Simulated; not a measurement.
# Ge: a trial structure relaxed, part 2 of 2

Aim: relax a trial structure of Ge and see where it ends.

DFT PBE, scalar-relativistic, plane waves, PAW.

## 4. Relaxation on the finer mesh

The end of the coarse run is made exact in the group found at a tolerance of 0.06 Å and reduced to its primitive cell.

The input, input.yaml:

```yaml
crystal:
  lattice:
    - [7.9773640665, 0.0, 0.0]
    - [0.0, 4.0129852592, 0.0]
    - [0.0, 0.0, 5.187323118]
  atoms:
    - { symbol: Ge, position: [0.8616329742, 0.8194887481, 0.4055566664] }
    - { symbol: Ge, position: [0.3616329742, 0.3194887481, 0.0944433336] }
    - { symbol: Ge, position: [0.8616329742, 0.1805112519, 0.9055566664] }
    - { symbol: Ge, position: [0.3616329742, 0.6805112519, 0.5944433336] }
    - { symbol: Ge, position: [0.6383670258, 0.3194887481, 0.4055566664] }
    - { symbol: Ge, position: [0.1383670258, 0.8194887481, 0.0944433336] }
    - { symbol: Ge, position: [0.6383670258, 0.6805112519, 0.9055566664] }
    - { symbol: Ge, position: [0.1383670258, 0.1805112519, 0.5944433336] }
basis:
  ecutwfc: 420
kpoints:
  mp_grid: { grid: [6, 10, 8] }
hamiltonian:
  xc: pbe
scf:
  occupations: { method: gaussian, width: 0.1 }
output:
  forces: true
  stress: true
  eigenvalues: true
relax:
  adjacent_minimum: "off"
  f_tol: 0.01
  max_steps: 80
  cell: { stress_tol: 0.05 }
```

The run is started by

```
$ dft run input.yaml --threads 1 --pin off --max-ram 2560MiB --backend cpu --events-out ev --progress --plain --runs-dir out
```

What it wrote:

```text
Warning: RAYON_NUM_THREADS=1 ignored (pool sized by the plan → 1); use --threads N
Engine: dft, aarch64-unknown-linux-gnu
Pseudopotentials: kind: paw
Pseudopotential: Ge, paw, valence charge 14, recommended cutoff 420 eV (normal), Ge.paw
Functional definition: PBE
  parameter kappa = 0.804
  parameter beta = 0.06672455060314922
  exchange = pbe_x(kappa = kappa, mu = beta*pi^2/3)
  correlation = pbe_c(beta = beta)
Crystal: 8 atoms, lattice volume = 166.062 Å³
Basis set: ecut = 420 eV, 3227 PW (Γ), exchange–correlation on 108×54×72 points (8 copies of the dense FFT grid, shifted against one another)
Bands: 68, of which v1, the nominal top of the filled ones, is band 56 counted from 1 (55 counted from 0)
Symmetry: 8 space group operations
Space group: Pbcn (ITA 60), of the structure as read, at distance tolerance 5.5e-5 Å
k-points: 120 of 480
Non-local potential: Ge, projectors of the file, l = 0: 2, l = 1: 2, l = 2: 3, l = 3: 1
PAW form: soft (Blöchl's): semilocal exchange-correlation on the pseudo side does not see the compensation charge
PAW one-centre angular grid: Ge, 590 points (default); XC on 64 Gauss nodes
Initial density: superposition of atomic densities (neutral atoms: chi_scale 0, normalization atom), corrected by the library's trained network
Initial wavefunctions: pseudopotential atomic-orbital guess
Functional: x = pbe(κ = 0.804, μ = 0.2195149727645171), c = pbe(β = 0.06672455060314922)
SCF iter   1: F=—  HF=-34357.217851 eV  |F-HF|=—  |Δ(HF+E_count)|=         —  Δρ=1.89e-3  dr2=7.26e-3  ethr=1.77e-3  ⟨swp⟩=5.8  Hψ=28754  notcnv=0  defer=15
preconditioner: auto → Kerker (q_TF=auto, 2.555 Å⁻¹)  [metal: Δε(μ)=0.004 eV  Ē_g=22.037 eV  σ=0.100 eV  W_gap=0.02  n_scr=52 (ndim 8)  ℏωp=30.5 eV  f_vac=0.000  D(μ)=4.25/eV (n_scr^D=32)]
SCF iter   2: F=—  HF=-34357.214821 eV  |F-HF|=—  |Δ(HF+E_count)|=   3.03e-3  Δρ=1.23e-3  dr2=3.09e-3  ethr=6.48e-6  ⟨swp⟩=2.1  Hψ=16153  notcnv=0  defer=23
SCF iter   3: F=—  HF=-34357.215015 eV  |F-HF|=—  |Δ(HF+E_count)|=   1.94e-4  Δρ=5.95e-4  dr2=4.35e-4  ethr=2.76e-6  ⟨swp⟩=2.0  Hψ=14352  notcnv=0  defer=23
SCF iter   4: F=—  HF=-34357.214499 eV  |F-HF|=—  |Δ(HF+E_count)|=   5.16e-4  Δρ=2.29e-4  dr2=5.54e-5  ethr=3.88e-7  ⟨swp⟩=2.0  Hψ=14343  notcnv=0  defer=23
SCF iter   5: F=—  HF=-34357.214292 eV  |F-HF|=—  |Δ(HF+E_count)|=   2.08e-4  Δρ=7.24e-5  dr2=7.01e-6  ethr=4.95e-8  ⟨swp⟩=2.0  Hψ=14343  notcnv=0  defer=23
SCF iter   6: F=—  HF=-34357.214287 eV  |F-HF|=—  |Δ(HF+E_count)|=   4.58e-6  Δρ=2.63e-5  dr2=8.99e-7  ethr=6.26e-9  ⟨swp⟩=2.0  Hψ=14339  notcnv=0  defer=23
SCF iter   7: F=—  HF=-34357.214287 eV  |F-HF|=—  |Δ(HF+E_count)|=   2.66e-7  Δρ=9.01e-6  dr2=9.13e-8  ethr=8.93e-11  ⟨swp⟩=5.6  Hψ=35138  notcnv=0
SCF iter   8: F=-34357.214287 eV  HF=-34357.214287 eV  |F-HF|=3.91e-9  |Δ(HF+E_count)|=   5.77e-8  Δρ=1.55e-6  dr2=3.45e-9  ethr=8.16e-11  ⟨swp⟩=4.0  Hψ=23336  notcnv=0
SCF 1 converged in 8 iterations: F = -34357.214287 eV  dr2 = 3.45e-9
relax step   1: F+E_penalty+E_count = -34357.21428667 eV  Δ(F+E_penalty+E_count) = +0.000e0 eV  max|allowed force component| = 9.500e-2 eV/Å  Δτ_max = 0.0000 Å  P = +0.288 GPa  Ω = 166.062 Å³  (8 SCF iters, dr2 threshold 1.00e-7 eV, accepted)
[... from here on, the SCF cycles and remarks between the steps are left out ...]
relax step   2: F+E_penalty+E_count = -34357.25461383 eV  Δ(F+E_penalty+E_count) = -4.033e-2 eV  max|allowed force component| = 5.754e-2 eV/Å  Δτ_max = 0.0388 Å  P = +0.189 GPa  Ω = 167.680 Å³  energy of the carried Pulay correction = -2.934e-4 eV  (6 SCF iters, dr2 threshold 8.00e-7 eV, accepted)
relax step   3: F+E_penalty+E_count = -34357.23122865 eV  Δ(F+E_penalty+E_count) = +2.339e-2 eV  max|allowed force component| = 1.403e-1 eV/Å  Δτ_max = 0.1966 Å  P = +0.965 GPa  Ω = 174.219 Å³  energy of the carried Pulay correction = -1.451e-3 eV  (7 SCF iters, dr2 threshold 8.00e-7 eV, rejected (line search))
relax step   4: F+E_penalty+E_count = -34357.29004921 eV  Δ(F+E_penalty+E_count) = -3.544e-2 eV  max|allowed force component| = 2.376e-2 eV/Å  Δτ_max = 0.0982 Å  P = -0.395 GPa  Ω = 173.093 Å³  energy of the carried Pulay correction = -1.255e-3 eV  (10 SCF iters, accepted)
relax step   5: F+E_penalty+E_count = -34357.31653735 eV  Δ(F+E_penalty+E_count) = -2.649e-2 eV  max|allowed force component| = 3.563e-2 eV/Å  Δτ_max = 0.1000 Å  P = +0.077 GPa  Ω = 174.240 Å³  energy of the carried Pulay correction = -1.455e-3 eV  (7 SCF iters, dr2 threshold 5.74e-7 eV, accepted)
relax step   6: F+E_penalty+E_count = -34357.33291723 eV  Δ(F+E_penalty+E_count) = -1.638e-2 eV  max|allowed force component| = 8.398e-2 eV/Å  Δτ_max = 0.1294 Å  P = -0.030 GPa  Ω = 178.936 Å³  energy of the carried Pulay correction = -2.259e-3 eV  (7 SCF iters, dr2 threshold 1.14e-7 eV, accepted)
relax step   7: F+E_penalty+E_count = -34357.39501506 eV  Δ(F+E_penalty+E_count) = -6.210e-2 eV  max|allowed force component| = 1.323e-1 eV/Å  Δτ_max = 0.1366 Å  P = -0.402 GPa  Ω = 182.044 Å³  energy of the carried Pulay correction = -2.780e-3 eV  (6 SCF iters, dr2 threshold 8.00e-7 eV, accepted)
relax step   8: F+E_penalty+E_count = -34357.48587559 eV  Δ(F+E_penalty+E_count) = -9.086e-2 eV  max|allowed force component| = 1.924e-1 eV/Å  Δτ_max = 0.1913 Å  P = -0.818 GPa  Ω = 185.986 Å³  energy of the carried Pulay correction = -3.427e-3 eV  (6 SCF iters, dr2 threshold 8.00e-7 eV, accepted)
relax step   9: F+E_penalty+E_count = -34357.62981964 eV  Δ(F+E_penalty+E_count) = -1.439e-1 eV  max|allowed force component| = 3.997e-2 eV/Å  Δτ_max = 0.1938 Å  P = -1.273 GPa  Ω = 185.488 Å³  energy of the carried Pulay correction = -3.346e-3 eV  (6 SCF iters, dr2 threshold 8.00e-7 eV, accepted)
relax step  10: F+E_penalty+E_count = -34357.67748163 eV  Δ(F+E_penalty+E_count) = -4.766e-2 eV  max|allowed force component| = 3.130e-2 eV/Å  Δτ_max = 0.1247 Å  P = +0.247 GPa  Ω = 181.416 Å³  energy of the carried Pulay correction = -2.675e-3 eV  (6 SCF iters, dr2 threshold 8.00e-7 eV, accepted)
relax step  11: F+E_penalty+E_count = -34357.65353243 eV  Δ(F+E_penalty+E_count) = +2.395e-2 eV  max|allowed force component| = 2.265e-1 eV/Å  Δτ_max = 0.1135 Å  P = +0.343 GPa  Ω = 180.221 Å³  energy of the carried Pulay correction = -2.475e-3 eV  (6 SCF iters, dr2 threshold 4.30e-7 eV, rejected (line search))
relax step  12: F+E_penalty+E_count = -34357.68766693 eV  Δ(F+E_penalty+E_count) = -1.019e-2 eV  max|allowed force component| = 5.423e-3 eV/Å  Δτ_max = 0.0558 Å  P = +0.061 GPa  Ω = 182.170 Å³  energy of the carried Pulay correction = -2.801e-3 eV  (8 SCF iters, accepted)
relax step  13: F+E_penalty+E_count = -34357.68800090 eV  Δ(F+E_penalty+E_count) = -3.340e-4 eV  max|allowed force component| = 1.560e-3 eV/Å  Δτ_max = 0.0099 Å  P = -0.022 GPa  Ω = 182.564 Å³  energy of the carried Pulay correction = -2.866e-3 eV  (5 SCF iters, dr2 threshold 2.66e-8 eV, accepted)
relax step  14: F+E_penalty+E_count = -34357.69236445 eV  Δ(F+E_penalty+E_count) = -4.364e-3 eV  max|allowed force component| = 1.517e-3 eV/Å  Δτ_max = 0.0000 Å  P = +0.017 GPa  Ω = 182.564 Å³  stress off target by 7.21e-2 GPa  SCF on the basis re-selected at this cell (its energy is not comparable with the rows above)  (9 SCF iters)
relax step  15: F+E_penalty+E_count = -34357.69239839 eV  Δ(F+E_penalty+E_count) = -3.395e-5 eV  max|allowed force component| = 7.436e-4 eV/Å  Δτ_max = 0.0019 Å  P = +0.008 GPa  Ω = 182.592 Å³  energy of the carried Pulay correction = -3.997e-6 eV  (4 SCF iters, dr2 threshold 1.30e-8 eV, accepted)
relax step  16: F+E_penalty+E_count = -34357.69240362 eV  Δ(F+E_penalty+E_count) = -5.222e-6 eV  max|allowed force component| = 7.560e-4 eV/Å  Δτ_max = 0.0000 Å  P = +0.008 GPa  Ω = 182.592 Å³  stress off target by 9.34e-3 GPa  SCF on the basis re-selected at this cell (its energy is not comparable with the rows above)  (6 SCF iters)
basis re-selected at this cell: Δ(F+E_penalty+E_count) = -5.222e-6 eV, ΔP = -0.000 GPa vs the last step (what re-selecting the basis moved, of the pressure what is left beyond the Pulay correction that the steps carried, after the strain that the cell walked since its last selection, with what the two solves' SCF thresholds leave and, on support functions, any second-order correction that the steps lacked; it is no measure of the basis error at this ecutwfc). This SCF's stress stands 9.34e-3 GPa from its target on what of the cell is left free (relax.cell.stress_tol is 5.00e-2 GPa) and its largest allowed force component is 7.56e-4 eV/Å (relax.f_tol is 1.00e-2 eV/Å): within both
SCF converged after 6 iterations
Free energy (F): -34357.692404 eV
Harris-Foulkes:  -34357.692404 eV  (|F-HF|=2.91e-11)
Internal energy: -34357.678143 eV  (E = F + TS)
E sigma→0 (E₀):  -34357.685274 eV
Entropy (-TS):   -0.014260 eV (-1.783 meV/atom)
Fermi energy:    8.218288 eV
--- Per-component energies (eV) ---
  E_band       = -1201.537061
  E_kinetic    = 882.364733
  E_local      = -19546.679782  (includes V_loc(G=0)·N_el)
  E_nonlocal   = 3332.045398
  E_hartree    = 8558.270681
  E_xc         = -602.159056
  E_vxc        = -513.052419  (∫ρ·V_xc dr)
  E_paw        = -16142.306831  (= ΣΔE_a)
  E_vpaw       = -2472.758571  (= ΣTr[D̂ρ^β])
  E_aug_tail   = 0.002433  (compensation charges beyond the density's cutoff)
  E_ewald      = -10839.215719
  E_smearing   = -0.014260  (= −TS)
  E_closure    = -0.000000  (closes the sum)
  Σ components = -34357.692404   (vs F -34357.692404, Δ=0.00e0)
--- Forces (eV/Å), atoms counted from 1 ---
  atom   1  Ge     0.00075601    -0.00028468    -0.00009792
  atom   2  Ge     0.00075601    -0.00028468     0.00009792
  atom   3  Ge     0.00075601     0.00028468    -0.00009792
  atom   4  Ge     0.00075601     0.00028468     0.00009792
  atom   5  Ge    -0.00075601    -0.00028468    -0.00009792
  atom   6  Ge    -0.00075601    -0.00028468     0.00009792
  atom   7  Ge    -0.00075601     0.00028468    -0.00009792
  atom   8  Ge    -0.00075601     0.00028468     0.00009792
  max |Σ_I F_I| component: 1.39e-17 eV/Å
--- Stress (GPa, compression-positive) ---
        0.009345       0.000000      -0.000000
        0.000000       0.006147      -0.000000
       -0.000000      -0.000000       0.008604
  P = ⅓ Tr σ = 0.0080 GPa (0.080 kbar)
--- Band table (eV; the first three rows and the last of 120) ---
  k-point 0: bands = ["-16.3934", "-16.3802", "-16.3722", "-16.3654", "-16.3623", "-16.3338", "-16.3333", "-16.3328", "-16.3314", "-16.2873", "-16.2864", "-16.2862", "-16.2828", "-16.2813", "-16.2699", "-16.2696", "-16.2667", "-16.2598", "-16.2510", "-16.2507", "-16.2392", "-16.2391", "-16.2363", "-16.2328", "-16.2321", "-16.2262", "-16.2159", "-16.2062", "-16.2056", "-16.2019", "-16.2004", "-16.1907", "-16.1605", "-16.1556", "-16.1551", "-16.1462", "-16.1349", "-16.1288", "-16.1139", "-16.1123", "-4.1374", "-3.0530", "-0.8668", "-0.1025", "1.0247", "2.6945", "2.9166", "3.1278", "4.1759", "5.0101", "5.7703", "6.0401", "6.2632", "6.6912", "7.8184", "8.0992", "8.1232", "8.8648", "9.9118", "10.7464", "11.2294", "11.4272", "11.6206", "12.2344", "13.0975", "13.1125", "13.4837", "14.1688"]
[... 3 lines left out ...]
--- Relaxed structure (14 steps of the walk, 12 accepted, 2 SCFs on fresh bases) ---
  F+E_penalty+E_count = -34357.69240362 eV   max|allowed force component| = 7.560e-4 eV/Å   (the final SCF, on the basis selected at the relaxed cell)
  cell:  # Å, volume = 182.5924 Å³
    - [8.485580894472678, 1.0971082140253157e-32, -3.354216195746188e-33]
    - [5.5189647281103315e-33, 4.089757166931738, 7.444098637443222e-18]
    - [-2.1810967971276324e-33, 9.622498579120021e-18, 5.261428626950914]
  atoms:
    - { symbol: Ge, position: [0.84216214326098, 0.9074793601640743, 0.25003528428830835] }
    - { symbol: Ge, position: [0.3421621432609803, 0.40747936016407404, 0.24996471571169154] }
    - { symbol: Ge, position: [0.84216214326098, 0.09252063983592583, 0.7500352842883087] }
    - { symbol: Ge, position: [0.3421621432609803, 0.5925206398359258, 0.7499647157116917] }
    - { symbol: Ge, position: [0.6578378567390197, 0.407479360164074, 0.25003528428830835] }
    - { symbol: Ge, position: [0.1578378567390198, 0.9074793601640743, 0.24996471571169154] }
    - { symbol: Ge, position: [0.6578378567390197, 0.5925206398359258, 0.7500352842883087] }
    - { symbol: Ge, position: [0.1578378567390198, 0.09252063983592584, 0.7499647157116917] }
```

Wall time 27 min (1 thread of Arm Neoverse V1, shared host); peak memory 1.1 GiB.

The steps of the relaxation:

| step | E - E(step 1) (eV/cell) | largest force component (eV/Å) | pressure (GPa) | volume (Å³) |
| --- | --- | --- | --- | --- |
| 1 | 0.0000 | 0.0950 | 0.29 | 166.06 |
| 2 | -0.0403 | 0.0575 | 0.19 | 167.68 |
| 3 | -0.0169 | 0.1403 | 0.97 | 174.22 |
| 4 | -0.0758 | 0.0238 | -0.39 | 173.09 |
| 5 | -0.1022 | 0.0356 | 0.08 | 174.24 |
| 6 | -0.1186 | 0.0840 | -0.03 | 178.94 |
| 7 | -0.1807 | 0.1323 | -0.40 | 182.04 |
| 8 | -0.2716 | 0.1924 | -0.82 | 185.99 |
| 9 | -0.4155 | 0.0400 | -1.27 | 185.49 |
| 10 | -0.4632 | 0.0313 | 0.25 | 181.42 |
| 11 | -0.4392 | 0.2265 | 0.34 | 180.22 |
| 12 | -0.4734 | 0.0054 | 0.06 | 182.17 |
| 13 | -0.4737 | 0.0016 | -0.02 | 182.56 |
| 14 | -0.4781 | 0.0015 | 0.02 | 182.56 |
| 15 | -0.4781 | 0.0007 | 0.01 | 182.59 |
| 16 | -0.4781 | 0.0008 | 0.01 | 182.59 |

Step 1 is the start. Steps 14, 16 each repeat the geometry before them on a plane-wave basis chosen anew, so the energy can jump there without any move. Steps 3, 11 were tried and not accepted.

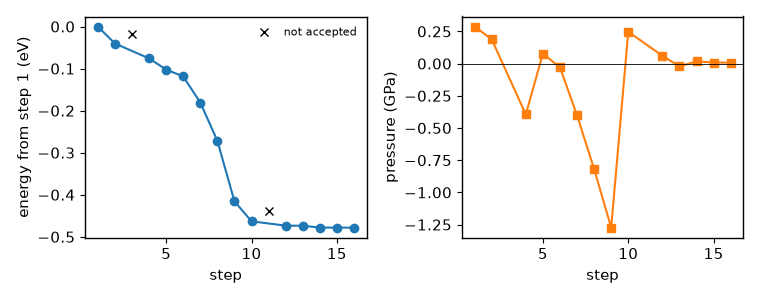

Energy and pressure along the relaxation.

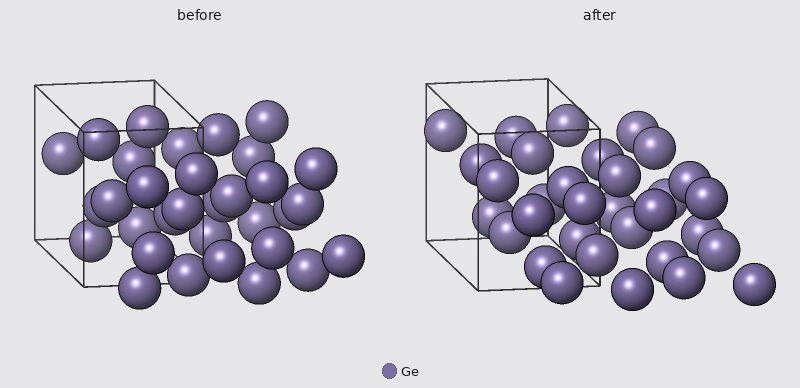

Before and after, at one scale.

|  | before | after | change |
| --- | --- | --- | --- |
| a (Å) | 7.977 | 8.486 | +6.4 % |
| b (Å) | 4.013 | 4.090 | +1.9 % |
| c (Å) | 5.187 | 5.261 | +1.4 % |
| volume (Å³/atom) | 20.76 | 22.82 | +10.0 % |
| shortest distance (Å) | 2.683 | 2.574 | -4.0 % |
| space group (0.01 Å) | Pbcn | Cmcm | changed |

## 5. Relaxation repeated from the relaxed cell

The input, input.yaml:

```yaml
crystal:
  lattice:
    - [8.4855808945, 0.0, 0.0]
    - [0.0, 4.0897571669, 0.0]
    - [0.0, 0.0, 5.261428627]
  atoms:
    - { symbol: Ge, position: [0.8421621433, 0.9074793602, 0.2500352843] }
    - { symbol: Ge, position: [0.3421621433, 0.4074793602, 0.2499647157] }
    - { symbol: Ge, position: [0.8421621433, 0.0925206398, 0.7500352843] }
    - { symbol: Ge, position: [0.3421621433, 0.5925206398, 0.7499647157] }
    - { symbol: Ge, position: [0.6578378567, 0.4074793602, 0.2500352843] }
    - { symbol: Ge, position: [0.1578378567, 0.9074793602, 0.2499647157] }
    - { symbol: Ge, position: [0.6578378567, 0.5925206398, 0.7500352843] }
    - { symbol: Ge, position: [0.1578378567, 0.0925206398, 0.7499647157] }
basis:
  ecutwfc: 420
kpoints:
  mp_grid: { grid: [6, 10, 8] }
hamiltonian:
  xc: pbe
scf:
  occupations: { method: gaussian, width: 0.1 }
output:
  forces: true
  stress: true
  eigenvalues: true
  write_density: true
  write_potential: true
  elf: true
  volumetric_format: npy
relax:
  adjacent_minimum: "off"
  f_tol: 0.01
  max_steps: 80
  cell: { stress_tol: 0.05 }
```

The run is started by

```
$ dft run input.yaml --threads 1 --pin off --max-ram 2560MiB --backend cpu --events-out ev --progress --plain --runs-dir out
```

What it wrote, shortened:

```text
Warning: RAYON_NUM_THREADS=1 ignored (pool sized by the plan → 1); use --threads N
[...]
[... 3 set-up lines as earlier in the session ...]
[...]
Crystal: 8 atoms, lattice volume = 182.592 Å³
Basis set: ecut = 420 eV, 3561 PW (Γ), exchange–correlation on 120×60×72 points (8 copies of the dense FFT grid, shifted against one another)
Bands: 68, of which v1, the nominal top of the filled ones, is band 56 counted from 1 (55 counted from 0)
[... 1 set-up line as earlier in the session ...]
Space group: Pbcn (ITA 60), of the structure as read, at distance tolerance 5.7e-5 Å
k-points: 120 of 480
[...]
SCF iter   1: F=—  HF=-34357.696180 eV  |F-HF|=—  |Δ(HF+E_count)|=         —  Δρ=2.06e-3  dr2=7.96e-3  ethr=1.77e-3  ⟨swp⟩=5.8  Hψ=28527  notcnv=0  defer=55
[...]
--- Relaxed structure (1 steps of the walk, 1 accepted, 1 SCFs on fresh bases) ---
  F+E_penalty+E_count = -34357.69240362 eV   max|allowed force component| = 7.555e-4 eV/Å   (the final SCF, on the basis selected at the relaxed cell)
  cell:  # Å, volume = 182.5924 Å³
    - [8.4855808945, 0.0, 0.0]
    - [0.0, 4.0897571669, 0.0]
    - [0.0, 0.0, 5.261428627]
  atoms:
    - { symbol: Ge, position: [0.8421621433, 0.9074793602000001, 0.2500352843] }
    - { symbol: Ge, position: [0.34216214329999994, 0.40747936020000003, 0.24996471570000003] }
    - { symbol: Ge, position: [0.8421621433, 0.09252063980000001, 0.7500352843000001] }
    - { symbol: Ge, position: [0.34216214329999994, 0.5925206398, 0.7499647157000001] }
    - { symbol: Ge, position: [0.6578378566999998, 0.40747936020000003, 0.2500352843] }
    - { symbol: Ge, position: [0.15783785669999997, 0.9074793602000001, 0.24996471570000003] }
    - { symbol: Ge, position: [0.6578378566999998, 0.5925206398, 0.7500352843000001] }
    - { symbol: Ge, position: [0.15783785669999997, 0.09252063980000001, 0.7499647157000001] }
```

Wall time 3.7 min (1 thread of Arm Neoverse V1, shared host); peak memory 1.1 GiB.

The steps of the relaxation:

```
step  E - E(step 1) (eV/cell)  largest force component (eV/Å)  pressure (GPa)  volume (Å³)
   1                   0.0000                          0.0008            0.01       182.59
   2                   0.0000                          0.0008            0.01       182.59
```

Step 1 is the start. Step 2 repeats the geometry before it on a plane-wave basis chosen anew for that cell, so its energy need not be comparable with the rows above.

|  | before | after | change |
| --- | --- | --- | --- |
| a (Å) | 8.486 | 8.486 | 0.0 % |
| b (Å) | 4.090 | 4.090 | 0.0 % |
| c (Å) | 5.261 | 5.261 | 0.0 % |
| volume (Å³/atom) | 22.82 | 22.82 | 0.0 % |
| shortest distance (Å) | 2.574 | 2.574 | 0.0 % |
| space group (0.01 Å) | Cmcm | Cmcm | same |

Forces and stress were held to the start's 8 operations: a distortion of lower symmetry was not tested.

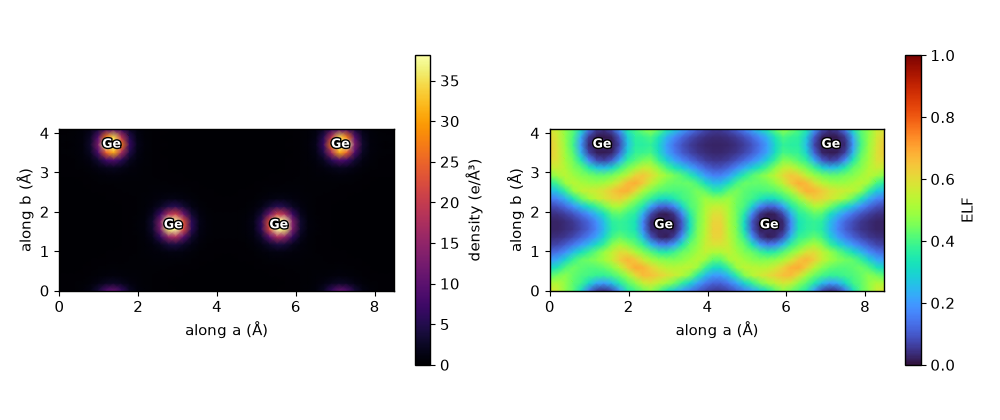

Density (left) and ELF (right) in a lattice plane of the grid's cell (edges 8.49 and 4.09 Å, at 0.250 of the third edge), which holds Ge. Only atoms in the plane are labelled; the density scale stops at 38.12 e/Å³. Both are smooth fields of the valence electrons: close to the nuclei they are not physical.

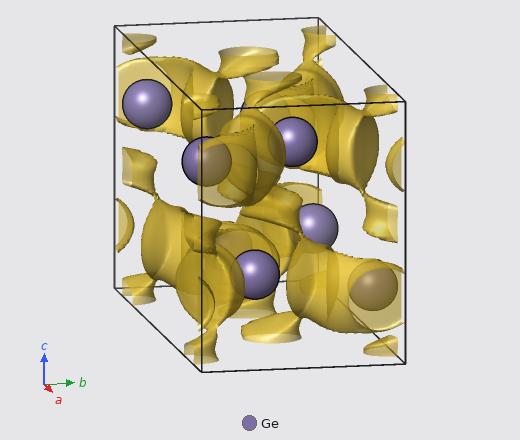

Surface of ELF = 0.48, drawn in one cell.

Maxima of ELF outside the ion cores: 0.69 on the Ge–Ge line, 1.3 Å from Ge; 0.54 beside Ge, off the lines to its neighbours, 1.3 Å from Ge.

## 6. Outcome

The summary covers parts 1 to 2. Changes of volume or cell count from the first structure of part 1.

```
                              quantity                                                                      value
symmetry at the end (tolerance 0.05 Å)                                                  space group Cmcm (No. 63)
                     conventional cell  a = 8.486 Å, b = 4.090 Å, c = 5.261 Å, α = 90.00°, β = 90.00°, γ = 90.00°
                                volume                                                              22.82 Å³/atom
        energy over the standard state                                                              +0.27 eV/atom
                       gap on the mesh                                                               none (metal)
```

In words: The symmetry goes from space group Pna2_1 (No. 33) to space group Cmcm (No. 63), and the volume per atom grows by 41.7 % from the first guess. It lies above the element's standard state, so it is metastable at best. No finished test with a distortion of lower symmetry is shown, so the end may be a saddle point.
